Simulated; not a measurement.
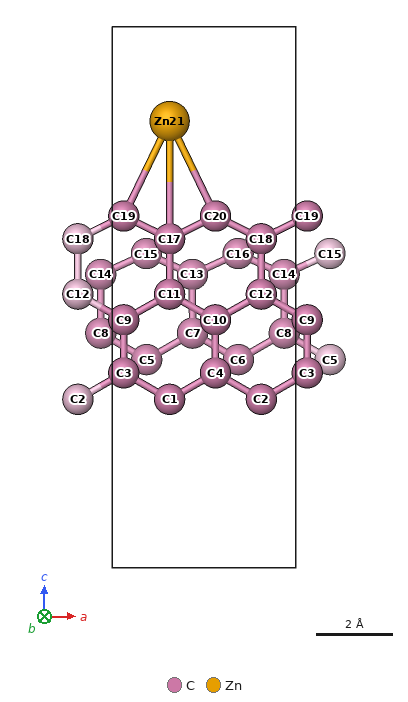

*The input geometry (ball-and-stick view of the cell of the calculation, with the vacuum cut short, along the b axis; neighbours outside the cell are drawn fainter; atoms are numbered from 1 in the order of the input). An atom can appear more than once, as a periodic image.*

# ZnC20: single-point calculation (part 1 of 2)

- system: ZnC20 (slab, 21 atoms in the cell)
- method: DFT LDA, scalar-relativistic, plane waves, PAW, PAW set soft_1, no spin polarisation

The structure derives from a Materials Project entry. Figures and captions count atoms from 1; the log counts them from 0 in places.

## The input
```yaml
crystal:
  lattice:
    - [4.8886233871, 0.0, 0.0]
    - [0.0, 6.7320042669, 0.0]
    - [0.0, 0.0, 21.8839971109]
  atoms:
    - { symbol: C, position: [0.3122616933, 0.2500214336, 0.1827819653] }
    - { symbol: C, position: [0.8122616933, 0.2500214336, 0.1827819653] }
    - { symbol: C, position: [0.0622458232, 0.2500214336, 0.2150401427] }
    - { symbol: C, position: [0.5622458232, 0.2500214336, 0.2150401427] }
    - { symbol: C, position: [0.1871631966, 0.7499785664, 0.2311595931] }
    - { symbol: C, position: [0.6871631966, 0.7499785664, 0.2311595931] }
    - { symbol: C, position: [0.4371473264, 0.7499785664, 0.2634177704] }
    - { symbol: C, position: [0.9371473264, 0.7499785664, 0.2634177704] }
    - { symbol: C, position: [0.0620646998, 0.2500214336, 0.2795372209] }
    - { symbol: C, position: [0.5620646998, 0.2500214336, 0.2795372209] }
    - { symbol: C, position: [0.3120866039, 0.2502324405, 0.3109148215] }
    - { symbol: C, position: [0.8120866039, 0.2502324405, 0.3109148215] }
    - { symbol: C, position: [0.4365978075, 0.7493867682, 0.3348647304] }
    - { symbol: C, position: [0.9365978075, 0.7493867682, 0.3348647304] }
    - { symbol: C, position: [0.185841316, 0.7489256033, 0.3603142387] }
    - { symbol: C, position: [0.685841316, 0.7489256033, 0.3603142387] }
    - { symbol: C, position: [0.3122991399, 0.2511940329, 0.3782092305] }
    - { symbol: C, position: [0.8122991399, 0.2511940329, 0.3782092305] }
    - { symbol: C, position: [0.0624121594, 0.2518203843, 0.4059586129] }
    - { symbol: C, position: [0.5624121594, 0.2518203843, 0.4059586129] }
    - { symbol: Zn, position: [0.3124121594, 0.2518203843, 0.5215682059] }
basis:
  ecutwfc: 420
kpoints:
  mp_grid: { grid: [6, 4, 1] }
hamiltonian:
  xc: lda
  pseudopotentials: { kind: paw, paw: { folder: soft_1 } }
scf:
  occupations: { method: gaussian, width: 0.1 }
output:
  forces: true
  eigenvalues: true
  write_density: true
  write_potential: true
  elf: true
  volumetric_format: npy
efield:
  axis: 3
  dipole_correction: true
  ramp_width: 0.04
```

Run on 1 thread of Arm Neoverse V2, 24 GiB of memory available, shared host.

Run as:
```bash
dft run input.yaml --threads 1 --pin off --max-ram 3072MiB --backend cpu --events-out ev --progress --plain --runs-dir out
```

## The program's output
```
Warning: [file] the record states the generating functional pbe (its physics header spells it `PBE`), which answers neither for hamiltonian.xc's functional nor for the lda family's — results may be inconsistent (PPs are generated against a specific XC)
Warning: [file] the record states the generating functional pbe (its physics header spells it `PBE`), which answers neither for hamiltonian.xc's functional nor for the lda family's — results may be inconsistent (PPs are generated against a specific XC)
Engine: dft, aarch64-unknown-linux-gnu
Pseudopotentials: kind: paw
Pseudopotential: C, paw, valence charge 4, recommended cutoff 420 eV (normal), [file]
Pseudopotential: Zn, paw, valence charge 12, recommended cutoff 420 eV (normal), [file]
Functional definition: SPW92
  exchange = slater_x
  correlation = pw_c
Crystal: 21 atoms, lattice volume = 720.207 Å³
Basis set: ecut = 420 eV, 14039 PW (Γ)
Bands: 67, of which v1, the nominal top of the filled ones, is band 46 counted from 1 (45 counted from 0)
Symmetry: 1 space group operations
Space group: P1 (ITA 1), of the structure as read, at distance tolerance 9.0e-5 Å
k-points: 14 of 24 (time reversal used)
Non-local potential: C, projectors of the file, l = 0: 2, l = 1: 2, l = 2: 1
Non-local potential: Zn, projectors of the file, l = 0: 2, l = 1: 2, l = 2: 3, l = 3: 1
PAW form: soft (Blöchl's): semilocal exchange-correlation on the pseudo side does not see the compensation charge
PAW frozen core: C, regenerated for the run's functional, and the local potential with it (the file was generated under x = pbe(κ = 0.804, μ = 0.2195149727645171), c = pbe(β = 0.06672455060314922))
PAW frozen core: Zn, regenerated for the run's functional, and the local potential with it (the file was generated under x = pbe(κ = 0.804, μ = 0.2195149727645171), c = pbe(β = 0.06672455060314922))
PAW one-centre angular grid: C, 110 points (default); XC on 64 Gauss nodes
PAW one-centre angular grid: Zn, 590 points (default); XC on 64 Gauss nodes
Initial wavefunctions: pseudopotential atomic-orbital guess
Functional: x = slater, c = lda
SCF iter   1: F=—  HF=-8094.217452 eV  |F-HF|=—  |Δ(HF+E_count)|=         —  Δρ=6.85e-2  dr2=5.14e1  ethr=3.10e-3  p=-0.000 e·Å  D=-2.35e-7 V/Å  ΔV_dip=0.00 eV  dr2_dipole=7.99e0  V_vac-E_F(+/−)=8.76/8.76 eV  ⟨swp⟩=9.7  Hψ=5462  notcnv=0  defer=91
efield: sawtooth ramp at fractional position 0.8322 (placed from the atoms, in the widest stretch of the axis that holds none; the zero of the levels goes with the place), width 0.0400; the density the first Hamiltonian is built on has a dipole p = -0.000 e·Å; the dipole correction subtracts the counter field D = -2.35e-7 V/Å, which shifts the + side's vacuum level by +0.00 eV against the − side's; the planar-averaged density in the ramp window peaks in size at 1.2e-6 e/Å³
preconditioner: auto → LDOS  [metal: Δε(μ)=0.020 eV  Ē_g=12.942 eV  σ=0.100 eV  W_gap=0.11  n_scr=90 (ndim 8)  ℏωp=13.3 eV  f_vac=0.606  D(μ)=16.31/eV (n_scr^D=108)  β→1.0]
SCF iter   2: F=—  HF=-8082.013927 eV  |F-HF|=—  |Δ(HF+E_count)|=    1.22e1  Δρ=3.53e-2  dr2=1.27e1  ethr=3.10e-3  p=1.125 e·Å  D=2.83e-1 V/Å  ΔV_dip=-6.18 eV  dr2_dipole=2.24e0  V_vac-E_F(+/−)=1.89/8.08 eV  ⟨swp⟩=5.5  Hψ=2609  notcnv=0  defer=176
SCF iter   3: F=—  HF=-8081.215355 eV  |F-HF|=—  |Δ(HF+E_count)|=   7.99e-1  Δρ=3.06e-2  dr2=5.19e0  ethr=3.10e-3  p=0.576 e·Å  D=1.45e-1 V/Å  ΔV_dip=-3.17 eV  dr2_dipole=1.83e-1  V_vac-E_F(+/−)=4.60/7.77 eV  ⟨swp⟩=4.5  Hψ=2792  notcnv=0  defer=166
SCF iter   4: F=—  HF=-8079.331446 eV  |F-HF|=—  |Δ(HF+E_count)|=    1.88e0  Δρ=7.76e-3  dr2=1.17e0  ethr=3.10e-3  p=0.566 e·Å  D=1.42e-1 V/Å  ΔV_dip=-3.11 eV  dr2_dipole=1.10e-1  V_vac-E_F(+/−)=4.58/7.69 eV  ⟨swp⟩=3.1  Hψ=1844  notcnv=0  defer=169
SCF iter   5: F=—  HF=-8079.237948 eV  |F-HF|=—  |Δ(HF+E_count)|=   9.35e-2  Δρ=5.64e-3  dr2=4.81e-1  ethr=1.27e-3  p=0.574 e·Å  D=1.44e-1 V/Å  ΔV_dip=-3.15 eV  dr2_dipole=3.40e-3  V_vac-E_F(+/−)=4.35/7.51 eV  ⟨swp⟩=2.6  Hψ=1538  notcnv=0  defer=169
SCF iter   6: F=—  HF=-8079.178908 eV  |F-HF|=—  |Δ(HF+E_count)|=   5.90e-2  Δρ=4.52e-3  dr2=3.27e-1  ethr=5.23e-4  p=0.528 e·Å  D=1.33e-1 V/Å  ΔV_dip=-2.91 eV  dr2_dipole=3.36e-2  V_vac-E_F(+/−)=4.37/7.28 eV  ⟨swp⟩=2.0  Hψ=1077  notcnv=0  defer=169
SCF iter   7: F=—  HF=-8079.154100 eV  |F-HF|=—  |Δ(HF+E_count)|=   2.48e-2  Δρ=3.45e-3  dr2=1.80e-1  ethr=3.55e-4  p=0.494 e·Å  D=1.24e-1 V/Å  ΔV_dip=-2.72 eV  dr2_dipole=1.54e-2  V_vac-E_F(+/−)=4.41/7.13 eV  ⟨swp⟩=1.0  Hψ=1070  notcnv=0  defer=169
SCF iter   8: F=—  HF=-8079.129899 eV  |F-HF|=—  |Δ(HF+E_count)|=   2.42e-2  Δρ=1.04e-3  dr2=7.46e-3  ethr=1.95e-4  p=0.444 e·Å  D=1.12e-1 V/Å  ΔV_dip=-2.44 eV  dr2_dipole=2.88e-5  V_vac-E_F(+/−)=4.46/6.91 eV  ⟨swp⟩=2.0  Hψ=1212  notcnv=0  defer=169
SCF iter   9: F=—  HF=-8079.128953 eV  |F-HF|=—  |Δ(HF+E_count)|=   9.46e-4  Δρ=6.57e-4  dr2=6.82e-3  ethr=8.11e-6  p=0.445 e·Å  D=1.12e-1 V/Å  ΔV_dip=-2.44 eV  dr2_dipole=6.74e-4  V_vac-E_F(+/−)=4.44/6.89 eV  ⟨swp⟩=2.0  Hψ=1433  notcnv=0  defer=169
SCF iter  10: F=—  HF=-8079.128752 eV  |F-HF|=—  |Δ(HF+E_count)|=   2.01e-4  Δρ=1.84e-4  dr2=4.00e-4  ethr=7.42e-6  p=0.450 e·Å  D=1.13e-1 V/Å  ΔV_dip=-2.47 eV  dr2_dipole=3.20e-5  V_vac-E_F(+/−)=4.44/6.91 eV  ⟨swp⟩=1.0  Hψ=769  notcnv=0  defer=169
SCF iter  11: F=—  HF=-8079.128776 eV  |F-HF|=—  |Δ(HF+E_count)|=   2.34e-5  Δρ=9.43e-5  dr2=1.24e-4  ethr=4.35e-7  p=0.453 e·Å  D=1.14e-1 V/Å  ΔV_dip=-2.49 eV  dr2_dipole=5.21e-6  V_vac-E_F(+/−)=4.44/6.93 eV  ⟨swp⟩=2.0  Hψ=1186  notcnv=0  defer=169
SCF iter  12: F=—  HF=-8079.128778 eV  |F-HF|=—  |Δ(HF+E_count)|=   2.03e-6  Δρ=3.15e-5  dr2=9.29e-6  ethr=1.35e-7  p=0.455 e·Å  D=1.14e-1 V/Å  ΔV_dip=-2.50 eV  dr2_dipole=8.84e-7  V_vac-E_F(+/−)=4.44/6.94 eV  ⟨swp⟩=2.0  Hψ=1243  notcnv=0  defer=169
SCF iter  13: F=—  HF=-8079.128753 eV  |F-HF|=—  |Δ(HF+E_count)|=   2.45e-5  Δρ=1.08e-5  dr2=1.80e-6  ethr=1.01e-8  p=0.455 e·Å  D=1.14e-1 V/Å  ΔV_dip=-2.50 eV  dr2_dipole=1.02e-8  V_vac-E_F(+/−)=4.44/6.94 eV  ⟨swp⟩=2.0  Hψ=1234  notcnv=0  defer=169
SCF iter  14: F=—  HF=-8079.128754 eV  |F-HF|=—  |Δ(HF+E_count)|=   6.62e-7  Δρ=5.36e-6  dr2=4.81e-7  ethr=1.95e-9  p=0.455 e·Å  D=1.14e-1 V/Å  ΔV_dip=-2.50 eV  dr2_dipole=2.12e-8  V_vac-E_F(+/−)=4.44/6.94 eV  ⟨swp⟩=2.0  Hψ=1021  notcnv=0  defer=169
SCF iter  15: F=-8079.128754 eV  HF=-8079.128754 eV  |F-HF|=5.58e-8  |Δ(HF+E_count)|=   1.41e-7  Δρ=2.67e-6  dr2=9.10e-8  ethr=1.09e-10  p=0.455 e·Å  D=1.14e-1 V/Å  ΔV_dip=-2.50 eV  dr2_dipole=4.40e-9  V_vac-E_F(+/−)=4.44/6.94 eV  ⟨swp⟩=30.5  Hψ=10536  notcnv=0
SCF 1 converged in 15 iterations: F = -8079.128754 eV  dr2 = 9.10e-8
  greatest PAW one-centre occupation: 0.987 electrons in one spin orbital (limit 2), on the Zn atom at site 20 (counted from 0), in its partial waves of l = 2
```

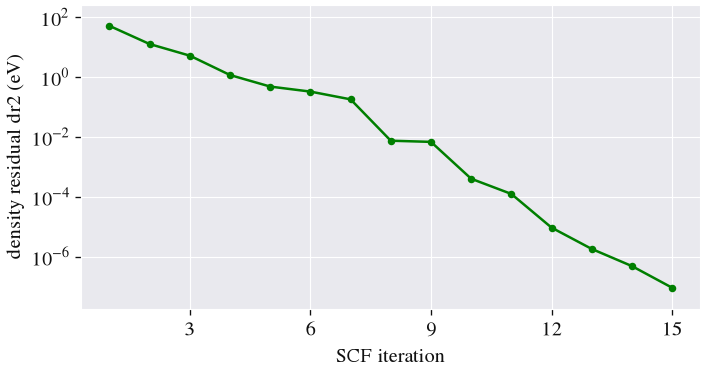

*Convergence of the self-consistent field: density residual dr2 against the SCF iteration.*

The residual falls at every step.

```
WARN: The output density's exchange-correlation potential varies sharply where the density is thin. Do not read a vacuum level from v_tot or v_xc, or from such a field of the output density. On a cell that repeats whose density bears no net charge and no dipole along the vacuum's axis use v_es (v_loc + v_h of the components); under efield.dipole_correction with no amplitude use v_es + v_field, which holds any external_charges[].barrier, or the levels of the report's work_function block, which leave it out; under a non-zero efield.amplitude the vacuum is tilted and has no level; on a cell that repeats and bears such a dipole with no correction it is tilted too, and efield.dipole_correction with no amplitude gives each side of its ramp a level where efield: is served; in a cell that repeats whose density bears a net charge (total_charge, or a fill off its count) it is curved and has none; of a slab under crystal.periodic whose density bears no net charge use v_es, which has a level on each side, short of where the two are joined; of another it falls or rises all the way out and has none; of a slab beside external_charges read slab_vacuum_level instead, which it has where they leave it neutral. The grid or the basis barely resolves most such structure, and the values can differ between equally converged runs; as a rule a tighter scf.convergence.dr2_threshold does not remove it. Where the density itself ripples (under the LDA too) a higher basis.ecutwfc lessens it. The files hold the spikes' plane waves up to the density's cutoff. Files: v_tot_of_output_density and the like, and their columns of v_z.tsv (output.write_potential); v_xc_of_output_density and the like, and their columns of v_comp_z.tsv (output.write_potential_components). Measured: with its Gaussian average of σ = 0.25 Å subtracted twice, the exchange-correlation potential is over 0.1 eV at 220 of the grid points where the equally averaged density (valence and model cores) is under 1e-3 e/Å³, and 0.271 eV at the most among them, at an averaged density of 1.7e-5 e/Å³. The input density's (outcome.potential() and, of a run that writes arrays, v_tot and v_xc) is over 0.1 eV, so measured, at 222 points of its own thin density, 0.271 eV at the most. See output.write_potential in the manual, Limitations
SCF converged after 15 iterations
Free energy (F): -8079.128754 eV
Harris-Foulkes:  -8079.128754 eV  (|F-HF|=5.58e-8)
Internal energy: -8079.027483 eV  (E = F + TS)
E sigma→0 (E₀):  -8079.078118 eV
Entropy (-TS):   -0.101271 eV (-4.822 meV/atom)
Fermi energy:    -2.430145 eV
Dipole field:    D = 0.114376 V/Å  (p = 0.455228 e·Å, saw-weighted, corrected)
Work function:   Φ+ = 4.4367 eV   Φ− = 6.9397 eV
Levels:          The Fermi level and band energies are counted from a zero that moves with the ramp; work functions are not
```

The LDA single point behind this (21 atoms in its input) took 2.1 min on one thread of Arm Neoverse V2. The machine was shared, and the program was a development build.
